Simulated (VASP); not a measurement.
# Bands of BaF₂ along high-symmetry lines

Frankdicksonite (BaF₂) (space group Fm3̄m, No. 225), a = 6.200 Å. The bands below were computed with LDA and spin–orbit coupling in VASP (a plane-wave cutoff of 460 eV and 6 × 6 × 6 k-points). Dots are the computed points. Zero is the top of the valence band.

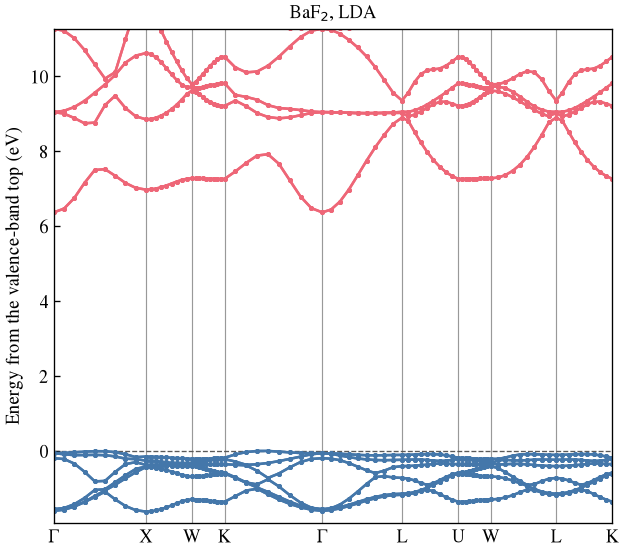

Along this path the valence-band top lies between K and Γ (about 44 % of the way from K) and the conduction-band bottom at Γ. That makes an indirect gap of 6.37 eV. Vertical transitions start at 6.43 eV, at Γ. Another maximum, between Γ and X (about 44 % of the way from Γ), lies only 6 meV lower. The top valence bands (6 of them) reach down to −1.6 eV. Gaps from LDA tend to fall short of measured ones, often by a third or more.

The run (VASP, SCF and bands, LDA, spin-orbit, BaF2, 3 atoms, k-mesh 6×6×6, cutoff 460 eV) took 75 s on 4 MPI ranks of Intel Xeon Platinum 8488C (Sapphire Rapids), shared host.
